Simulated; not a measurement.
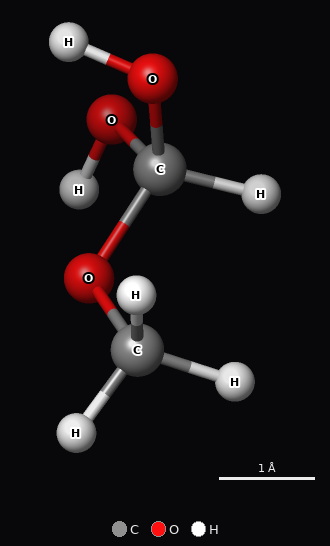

Fig. 1: The structure as given in the input (ball-and-stick view, seen at an oblique angle). Bond lengths as drawn: C–H 1.09 to 1.10 Å, C–O 1.38 to 1.41 Å and H–O 0.96 to 0.97 Å.

# Molecular dynamics, with input and output: C2H6O3 (part 1 of 3)

C2H6O3, SMILES COC(O)O, computed with RKS r2SCAN-d3bj/6-31G*.

The geometry comes from this level: PBE0-D4/def2-TZVP.

Input
```yaml
crystal:
  periodic: [false, false, false]
  atoms:
    - {symbol: C, position_ang: [-1.291373, 0.246739, 0.758354]}
    - {symbol: O, position_ang: [-0.544480, 0.254712, -0.437528]}
    - {symbol: C, position_ang: [0.696915, -0.374977, -0.320870]}
    - {symbol: O, position_ang: [1.580253, 0.299218, 0.489934]}
    - {symbol: O, position_ang: [1.220070, -0.447652, -1.599836]}
    - {symbol: H, position_ang: [-0.771034, 0.786313, 1.554862]}
    - {symbol: H, position_ang: [-1.489746, -0.778572, 1.095481]}
    - {symbol: H, position_ang: [-2.238661, 0.739774, 0.544969]}
    - {symbol: H, position_ang: [0.567299, -1.367001, 0.138730]}
    - {symbol: H, position_ang: [1.859910, 1.085101, 0.004610]}
    - {symbol: H, position_ang: [0.476148, -0.500654, -2.208106]}
basis:
  gaussian: {orbitals: "6-31G*"}
hamiltonian: {xc: {name: r2SCAN}, dispersion: d3bj}
md: {timestep: 1 fs, n_steps: 50, ensemble: nvt_langevin, temperature: 700, initial_velocities: maxwell_boltzmann, friction: 0.01, seed: 505}
```

Machine: 4 threads of Arm Neoverse V1, 23 GiB of memory available, shared host.

Command:
```bash
dft run in.yaml --threads 4 --pin off --events-out ev --progress --plain --max-ram 10444MiB
```

Log
```
Warning: the engine holds no damping parameters fitted to this dispersion correction and functional, so the run takes those fitted to r2scan beside the three-body term, which d3bj leaves out (hamiltonian.dispersion, under Limitations)
Functional definition: r2SCAN
  name "r2SCAN"
  cite "Furness, Kaplan, Ning, Perdew & Sun, J. Phys. Chem. Lett. 11, 8208 (2020) doi:10.1021/acs.jpclett.0c02405"
  cite "Furness, Kaplan, Ning, Perdew & Sun, J. Phys. Chem. Lett. 11, 9248 (2020) doi:10.1021/acs.jpclett.0c03077"
  parent r2scan
  parameter k0 = 0.174
  parameter k1 = 0.065
  parameter a1 = 4.9479
  exchange = r2scan_x(k0 = k0, k1 = k1, a1 = a1)
  correlation = r2scan_c
1011 factors; their error is unknown
mean field evaluation 1: about -8300.8669 eV, gradient 6.3e1 eV
mean field evaluation 2: about -8294.7329 eV, gradient 8.7e1 eV
mean field evaluation 4: about -8307.8882 eV, gradient 2.4e0 eV
mean field evaluation 8: about -8307.9023 eV, gradient 5.8e-2 eV
mean field evaluation 16: about -8307.8396 eV, gradient 7.2e-5 eV
mean field -8307.83963562 eV, -305.3074753529 hartree, gradient 2.9e-5 eV, S^2 0.000000; 0 other end points of the search recorded, 0 dependent functions left out
the calculation of the forces begins
reference -8307.83964176 eV, -305.3074755789 hartree; 21, 21 occupied and 66, 66 virtual orbitals, 1011 factors
md step     0: t =     0.00 fs  T =   636.4 K  F+E_penalty+E_count = -8307.88660909 eV  E_kin = 0.904820 eV  (27 SCF iters)
these checks for a lower state are left out or cut short: starts, cluster_reference, orbital_swaps, neighbouring_geometries, increment
1011 factors; their error is unknown
mean field -8307.78472926 eV, -305.3054575816 hartree, gradient 1.9e-5 eV, S^2 0.000000; 0 other end points of the search recorded, 0 dependent functions left out
the calculation of the forces begins
reference -8307.78473541 eV, -305.3054578074 hartree; 21, 21 occupied and 66, 66 virtual orbitals, 1011 factors
md step     1: t =     1.00 fs  T =   594.3 K  F+E_penalty+E_count = -8307.83173759 eV  E_kin = 0.844963 eV  (29 SCF iters)
[... from here on the SCF iterations and repeated set-up lines of each step are left out, up to the last step ...]
md step     2: t =     2.00 fs  T =   486.7 K  F+E_penalty+E_count = -8307.69889897 eV  E_kin = 0.691991 eV  (30 SCF iters)
md step     3: t =     3.00 fs  T =   425.3 K  F+E_penalty+E_count = -8307.57681790 eV  E_kin = 0.604660 eV  (29 SCF iters)
md step     4: t =     4.00 fs  T =   435.3 K  F+E_penalty+E_count = -8307.50372706 eV  E_kin = 0.618901 eV  (28 SCF iters)
md step     5: t =     5.00 fs  T =   432.3 K  F+E_penalty+E_count = -8307.43295275 eV  E_kin = 0.614741 eV  (29 SCF iters)
md step     6: t =     6.00 fs  T =   356.1 K  F+E_penalty+E_count = -8307.33206160 eV  E_kin = 0.506345 eV  (29 SCF iters)
md step     7: t =     7.00 fs  T =   305.0 K  F+E_penalty+E_count = -8307.20709298 eV  E_kin = 0.433627 eV  (29 SCF iters)
md step     8: t =     8.00 fs  T =   299.5 K  F+E_penalty+E_count = -8307.13423200 eV  E_kin = 0.425802 eV  (30 SCF iters)
md step     9: t =     9.00 fs  T =   346.2 K  F+E_penalty+E_count = -8307.19707066 eV  E_kin = 0.492198 eV  (29 SCF iters)
md step    10: t =    10.00 fs  T =   448.5 K  F+E_penalty+E_count = -8307.29760416 eV  E_kin = 0.637700 eV  (30 SCF iters)
md step    11: t =    11.00 fs  T =   464.9 K  F+E_penalty+E_count = -8307.29530382 eV  E_kin = 0.661058 eV  (30 SCF iters)
md step    12: t =    12.00 fs  T =   450.5 K  F+E_penalty+E_count = -8307.20187491 eV  E_kin = 0.640578 eV  (29 SCF iters)
md step    13: t =    13.00 fs  T =   391.8 K  F+E_penalty+E_count = -8307.11670110 eV  E_kin = 0.557153 eV  (31 SCF iters)
md step    14: t =    14.00 fs  T =   403.8 K  F+E_penalty+E_count = -8307.11419286 eV  E_kin = 0.574089 eV  (30 SCF iters)
md step    15: t =    15.00 fs  T =   420.2 K  F+E_penalty+E_count = -8307.13486711 eV  E_kin = 0.597479 eV  (31 SCF iters)
md step    16: t =    16.00 fs  T =   392.0 K  F+E_penalty+E_count = -8307.10071482 eV  E_kin = 0.557334 eV  (31 SCF iters)
md step    17: t =    17.00 fs  T =   378.3 K  F+E_penalty+E_count = -8307.03966295 eV  E_kin = 0.537836 eV  (31 SCF iters)
md step    18: t =    18.00 fs  T =   357.1 K  F+E_penalty+E_count = -8307.02529049 eV  E_kin = 0.507783 eV  (28 SCF iters)
md step    19: t =    19.00 fs  T =   426.3 K  F+E_penalty+E_count = -8307.09848177 eV  E_kin = 0.606151 eV  (30 SCF iters)
md step    20: t =    20.00 fs  T =   462.0 K  F+E_penalty+E_count = -8307.20455692 eV  E_kin = 0.656937 eV  (30 SCF iters)
md step    21: t =    21.00 fs  T =   529.9 K  F+E_penalty+E_count = -8307.25935850 eV  E_kin = 0.753380 eV  (30 SCF iters)
md step    22: t =    22.00 fs  T =   518.3 K  F+E_penalty+E_count = -8307.24665745 eV  E_kin = 0.736933 eV  (30 SCF iters)
md step    23: t =    23.00 fs  T =   539.9 K  F+E_penalty+E_count = -8307.26974013 eV  E_kin = 0.767628 eV  (30 SCF iters)
md step    24: t =    24.00 fs  T =   564.8 K  F+E_penalty+E_count = -8307.35036751 eV  E_kin = 0.803004 eV  (30 SCF iters)
md step    25: t =    25.00 fs  T =   571.4 K  F+E_penalty+E_count = -8307.38666260 eV  E_kin = 0.812502 eV  (30 SCF iters)
md step    26: t =    26.00 fs  T =   537.1 K  F+E_penalty+E_count = -8307.34176904 eV  E_kin = 0.763638 eV  (30 SCF iters)
md step    27: t =    27.00 fs  T =   475.5 K  F+E_penalty+E_count = -8307.27794550 eV  E_kin = 0.676140 eV  (29 SCF iters)
md step    28: t =    28.00 fs  T =   396.7 K  F+E_penalty+E_count = -8307.22315408 eV  E_kin = 0.564057 eV  (30 SCF iters)
md step    29: t =    29.00 fs  T =   393.9 K  F+E_penalty+E_count = -8307.19640667 eV  E_kin = 0.560111 eV  (30 SCF iters)
md step    30: t =    30.00 fs  T =   385.9 K  F+E_penalty+E_count = -8307.23476671 eV  E_kin = 0.548744 eV  (30 SCF iters)
md step    31: t =    31.00 fs  T =   425.0 K  F+E_penalty+E_count = -8307.31967957 eV  E_kin = 0.604336 eV  (30 SCF iters)
md step    32: t =    32.00 fs  T =   486.4 K  F+E_penalty+E_count = -8307.37992688 eV  E_kin = 0.691577 eV  (30 SCF iters)
md step    33: t =    33.00 fs  T =   495.2 K  F+E_penalty+E_count = -8307.41007524 eV  E_kin = 0.704051 eV  (30 SCF iters, 3 dispersion substeps)
md step    34: t =    34.00 fs  T =   472.6 K  F+E_penalty+E_count = -8307.43994261 eV  E_kin = 0.672006 eV  (29 SCF iters, 3 dispersion substeps)
md step    35: t =    35.00 fs  T =   494.5 K  F+E_penalty+E_count = -8307.45409797 eV  E_kin = 0.703138 eV  (29 SCF iters, 3 dispersion substeps)
md step    36: t =    36.00 fs  T =   453.6 K  F+E_penalty+E_count = -8307.44420629 eV  E_kin = 0.644887 eV  (28 SCF iters, 3 dispersion substeps)
md step    37: t =    37.00 fs  T =   419.1 K  F+E_penalty+E_count = -8307.41490615 eV  E_kin = 0.595908 eV  (29 SCF iters, 3 dispersion substeps)
md step    38: t =    38.00 fs  T =   356.0 K  F+E_penalty+E_count = -8307.33641576 eV  E_kin = 0.506191 eV  (30 SCF iters, 3 dispersion substeps)
md step    39: t =    39.00 fs  T =   271.3 K  F+E_penalty+E_count = -8307.21278456 eV  E_kin = 0.385732 eV  (30 SCF iters, 3 dispersion substeps)
md step    40: t =    40.00 fs  T =   241.8 K  F+E_penalty+E_count = -8307.11409525 eV  E_kin = 0.343816 eV  (30 SCF iters, 3 dispersion substeps)
md step    41: t =    41.00 fs  T =   250.5 K  F+E_penalty+E_count = -8307.10211402 eV  E_kin = 0.356121 eV  (31 SCF iters, 3 dispersion substeps)
md step    42: t =    42.00 fs  T =   268.6 K  F+E_penalty+E_count = -8307.15033171 eV  E_kin = 0.381930 eV  (30 SCF iters, 3 dispersion substeps)
md step    43: t =    43.00 fs  T =   244.9 K  F+E_penalty+E_count = -8307.16020614 eV  E_kin = 0.348177 eV  (30 SCF iters, 3 dispersion substeps)
md step    44: t =    44.00 fs  T =   271.1 K  F+E_penalty+E_count = -8307.14523826 eV  E_kin = 0.385448 eV  (29 SCF iters, 3 dispersion substeps)
md step    45: t =    45.00 fs  T =   340.0 K  F+E_penalty+E_count = -8307.20847055 eV  E_kin = 0.483423 eV  (30 SCF iters, 3 dispersion substeps)
md step    46: t =    46.00 fs  T =   457.8 K  F+E_penalty+E_count = -8307.35091514 eV  E_kin = 0.650939 eV  (30 SCF iters, 3 dispersion substeps)
md step    47: t =    47.00 fs  T =   565.6 K  F+E_penalty+E_count = -8307.44447799 eV  E_kin = 0.804204 eV  (30 SCF iters, 3 dispersion substeps)
md step    48: t =    48.00 fs  T =   589.5 K  F+E_penalty+E_count = -8307.44548991 eV  E_kin = 0.838214 eV  (31 SCF iters, 3 dispersion substeps)
md step    49: t =    49.00 fs  T =   581.1 K  F+E_penalty+E_count = -8307.39614721 eV  E_kin = 0.826175 eV  (31 SCF iters, 3 dispersion substeps)
these checks for a lower state are left out or cut short: starts, cluster_reference, orbital_swaps, neighbouring_geometries, increment
1011 factors; their error is unknown
mean field -8307.29012272 eV, -305.2872811266 hartree, gradient 2.5e-5 eV, S^2 0.000000; 0 other end points of the search recorded, 0 dependent functions left out
the calculation of the forces begins
reference -8307.29012907 eV, -305.2872813599 hartree; 21, 21 occupied and 66, 66 virtual orbitals, 1011 factors
1011 factors; their error is unknown
mean field evaluation 416: about -8307.2901 eV, gradient 3.7e-2 eV
mean field -8307.29012272 eV, -305.2872811266 hartree, gradient 2.5e-5 eV, S^2 0.000000; 1 other end points of the search recorded, 0 dependent functions left out
the calculation of the forces begins
reference -8307.29012907 eV, -305.2872813599 hartree; 21, 21 occupied and 66, 66 virtual orbitals, 1011 factors
md step    50: t =    50.00 fs  T =   488.6 K  F+E_penalty+E_count = -8307.33627640 eV  E_kin = 0.694735 eV  (29 SCF iters, 3 dispersion substeps)
```

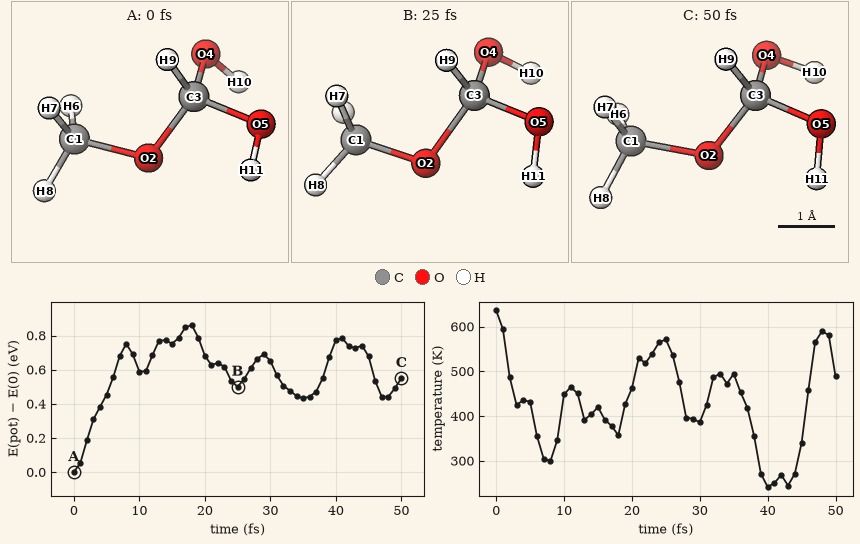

Fig. 2: Frames of the molecular dynamics (ball-and-stick, seen at a tilt) above the curves, on which the letters mark them. The trajectory kept here has 51 frames over 50 fs. The temperature starts at 636 K, ranges from 242 to 636 K and averages 421 K over the second half. The potential energy ends 0.550 eV above its first value. After an unweighted best fit of the last frame on the first, the root-mean-square displacement is 0.21 Å, and H10 has moved furthest (0.40 Å).

```
Total energy: -8307.33628275 eV, -305.2889774762 hartree
Atom 0 at    -1.412618     0.028145     0.830306 Å, force    -2.054989    -0.963768    -1.941020 eV/Å
Atom 1 at    -0.586473     0.215725    -0.333418 Å, force    -1.016250    -0.622406    -0.230637 eV/Å
Atom 2 at     0.655632    -0.456098    -0.380749 Å, force    -0.919578    -1.022392     1.515729 eV/Å
Atom 3 at     1.521986     0.284495     0.440270 Å, force     0.902360    -0.595022    -0.372787 eV/Å
Atom 4 at     1.088801    -0.474715    -1.692892 Å, force    -0.669656     0.646358    -0.692392 eV/Å
Atom 5 at    -1.084184     0.557772     1.669941 Å, force     0.786708     1.351918     1.309071 eV/Å
Atom 6 at    -1.527295    -1.020408     1.175159 Å, force     0.402983    -0.025847    -0.552164 eV/Å
Atom 7 at    -2.487957     0.348643     0.542169 Å, force     1.789180    -0.203355     0.341856 eV/Å
Atom 8 at     0.507395    -1.593365     0.000388 Å, force     0.641539     2.463889    -0.365854 eV/Å
Atom 9 at     2.032400     0.879596    -0.161211 Å, force    -0.509254    -0.537469     0.359155 eV/Å
Atom 10 at     0.393393     0.000117    -2.223275 Å, force     0.646955    -0.491907     0.629043 eV/Å
Dipole moment:    -0.265391     0.108764    -0.079829 e Å
```

Trajectory as extended XYZ (Å, eV, eV/Å), 51 frames, from step=0 to step=50
```
11
Properties=species:S:1:pos:R:3:forces:R:3 step=0 time_fs=0.0 energy=-8307.88661 temperature=636.4
C    -1.2914    0.2467    0.7584   -0.0732   0.0018   0.1960
O    -0.5445    0.2547   -0.4375   -0.2689   0.2542  -0.4607
C     0.6969   -0.3750   -0.3209   -0.0033  -0.2578   0.0625
O     1.5803    0.2992    0.4899    0.1906  -0.2278   0.5585
O     1.2201   -0.4477   -1.5998    0.5103   0.0744  -0.1066
H    -0.7710    0.7863    1.5549    0.0870   0.0642   0.1135
H    -1.4897   -0.7786    1.0955   -0.0256  -0.1517   0.0650
H    -2.2387    0.7398    0.5450   -0.1081   0.0619  -0.0569
H     0.5673   -1.3670    0.1387    0.0070  -0.1138   0.1214
H     1.8599    1.0851    0.0046    0.0406   0.3185  -0.2847
H     0.4761   -0.5007   -2.2081   -0.3565  -0.0239  -0.2081
11
Properties=species:S:1:pos:R:3:forces:R:3 step=1 time_fs=1.0 energy=-8307.83174 temperature=594.3
C    -1.2920    0.2438    0.7557    0.5607  -0.0909   1.0564
O    -0.5419    0.2563   -0.4515   -0.7135   0.3912   0.2921
C     0.6934   -0.3705   -0.3063    0.1847  -0.0355  -0.9439
O     1.5871    0.2971    0.4874    0.1224   0.0510   0.4895
O     1.2168   -0.4479   -1.5925    0.5652   0.1229  -0.1962
H    -0.7532    0.8002    1.5821   -0.4926  -0.4169  -0.7960
H    -1.4779   -0.7942    1.1213    0.1631   0.3233  -0.2320
H    -2.2546    0.7021    0.5577   -0.1564   0.2430  -0.1424
H     0.5506   -1.3580    0.0959   -0.0243  -0.7545   0.7398
H     1.8384    1.0771   -0.0317    0.0964   0.1868  -0.0556
H     0.4658   -0.4786   -2.1945   -0.3057  -0.0203  -0.2115
11
Properties=species:S:1:pos:R:3:forces:R:3 step=2 time_fs=2.0 energy=-8307.69890 temperature=486.7
C    -1.2915    0.2401    0.7546    0.8866  -0.0954   1.5367
O    -0.5402    0.2571   -0.4646   -1.0801   0.5106   0.9560
C     0.6897   -0.3660   -0.2926    0.3557  -0.0711  -1.7038
O     1.5945    0.2950    0.4846    0.0722   0.5047   0.2715
O     1.2141   -0.4481   -1.5852    0.3579   0.1635  -0.4762
H    -0.7377    0.8123    1.6008   -0.8628  -0.7115  -1.3622
H    -1.4655   -0.8053    1.1440    0.2968   0.6081  -0.4542
H    -2.2694    0.6691    0.5695   -0.1097   0.3468  -0.1914
H     0.5346   -1.3558    0.0620   -0.0337  -1.1266   1.1647
H     1.8173    1.0711   -0.0716    0.1272  -0.1086   0.3062
H     0.4498   -0.4578   -2.1819   -0.0101  -0.0204  -0.0473
11
Properties=species:S:1:pos:R:3:forces:R:3 step=3 time_fs=3.0 energy=-8307.57682 temperature=425.3
C    -1.2907    0.2356    0.7564    0.8900   0.0060   1.5389
O    -0.5398    0.2581   -0.4764   -1.3416   0.5877   1.5206
C     0.6854   -0.3617   -0.2807    0.3988  -0.6213  -2.1563
O     1.6012    0.2932    0.4813   -0.0196   0.8999   0.0735
O     1.2111   -0.4481   -1.5780    0.1591   0.2052  -0.7350
H    -0.7260    0.8150    1.6048   -1.0336  -0.7703  -1.5501
H    -1.4503   -0.8095    1.1605    0.3548   0.6397  -0.5680
H    -2.2854    0.6394    0.5772    0.0802   0.3706  -0.1703
H     0.5163   -1.3656    0.0385    0.0459  -0.9307   1.3200
H     1.7933    1.0659   -0.1080    0.2040  -0.3459   0.6421
H     0.4348   -0.4351   -2.1694    0.2619  -0.0409   0.0845
11
Properties=species:S:1:pos:R:3:forces:R:3 step=4 time_fs=4.0 energy=-8307.50373 temperature=435.3
C    -1.2900    0.2301    0.7613    0.5300   0.1943   1.0321
O    -0.5406    0.2598   -0.4874   -1.5133   0.6242   2.0232
C     0.6806   -0.3573   -0.2700    0.3105  -1.6232  -2.3731
O     1.6073    0.2922    0.4772   -0.1538   1.1444   0.0149
O     1.2068   -0.4485   -1.5703    0.1709   0.2191  -0.7973
H    -0.7236    0.8054    1.5914   -0.9610  -0.5694  -1.3451
H    -1.4353   -0.8066    1.1698    0.3526   0.4091  -0.5700
H    -2.3029    0.6151    0.5821    0.4066   0.3212  -0.0956
H     0.4921   -1.3869    0.0278    0.2472  -0.1854   1.2537
H     1.7697    1.0621   -0.1354    0.3148  -0.4610   0.8548
H     0.4233   -0.4112   -2.1507    0.2956  -0.0734   0.0024
11
Properties=species:S:1:pos:R:3:forces:R:3 step=5 time_fs=5.0 energy=-8307.43295 temperature=432.3
C    -1.2899    0.2244    0.7683    0.0346   0.3651   0.1305
O    -0.5420    0.2623   -0.4973   -1.6299   0.6223   2.4784
C     0.6748   -0.3539   -0.2605    0.2241  -2.5773  -2.4996
O     1.6140    0.2918    0.4726   -0.3772   1.0599   0.1929
O     1.2015   -0.4490   -1.5623    0.2709   0.1873  -0.7763
H    -0.7296    0.7852    1.5675   -0.6339  -0.0914  -0.7908
H    -1.4193   -0.7955    1.1757    0.2981  -0.1087  -0.4740
H    -2.3170    0.5927    0.5886    0.6423   0.3011  -0.0329
H     0.4669   -1.4116    0.0273    0.4725   0.6300   1.1213
H     1.7489    1.0538   -0.1514    0.4753  -0.2863   0.8079
H     0.4144   -0.3869   -2.1310    0.2232  -0.1020  -0.1575
11
Properties=species:S:1:pos:R:3:forces:R:3 step=6 time_fs=6.0 energy=-8307.33206 temperature=356.1
C    -1.2907    0.2199    0.7762   -0.4991   0.2315  -1.0848
O    -0.5444    0.2654   -0.5066   -1.6818   0.5765   2.8769
C     0.6688   -0.3528   -0.2538    0.1734  -3.1382  -2.5753
O     1.6206    0.2917    0.4675   -0.6528   0.6873   0.5471
O     1.1956   -0.4488   -1.5556    0.3023   0.1171  -0.8323
H    -0.7407    0.7622    1.5369   -0.0486   0.6390   0.1030
H    -1.3975   -0.7860    1.1774    0.2090  -0.6508  -0.3332
H    -2.3254    0.5706    0.5970    0.6869   0.3275  -0.0004
H     0.4475   -1.4307    0.0354    0.6282   1.1965   0.9817
H     1.7306    1.0415   -0.1584    0.6561   0.1453   0.5316
H     0.4077   -0.3612   -2.1190    0.2264  -0.1318  -0.2145
11
Properties=species:S:1:pos:R:3:forces:R:3 step=7 time_fs=7.0 energy=-8307.20709 temperature=305.0
C    -1.2932    0.2166    0.7838   -1.0549  -0.2155  -2.3898
O    -0.5475    0.2686   -0.5148   -1.6862   0.4848   3.1960
C     0.6634   -0.3546   -0.2498    0.1809  -3.2533  -2.5952
O     1.6271    0.2921    0.4620   -0.9338   0.0673   1.0638
O     1.1897   -0.4481   -1.5503    0.2472   0.0208  -0.9710
H    -0.7532    0.7475    1.5040    0.6905   1.4611   1.1745
H    -1.3721   -0.7832    1.1753    0.1220  -1.0009  -0.1951
H    -2.3307    0.5522    0.6085    0.6142   0.3475  -0.0047
H     0.4363   -1.4412    0.0515    0.6997   1.4978   0.8332
H     1.7176    1.0300   -0.1556    0.8037   0.7610   0.0539
H     0.4025   -0.3348   -2.1139    0.3166  -0.1706  -0.1655
```

Time and hardware: the run behind this (11 atoms in its input) took 76 s of wall time on 4 threads of Arm Neoverse V1. The machine was shared, and the program was a development build.
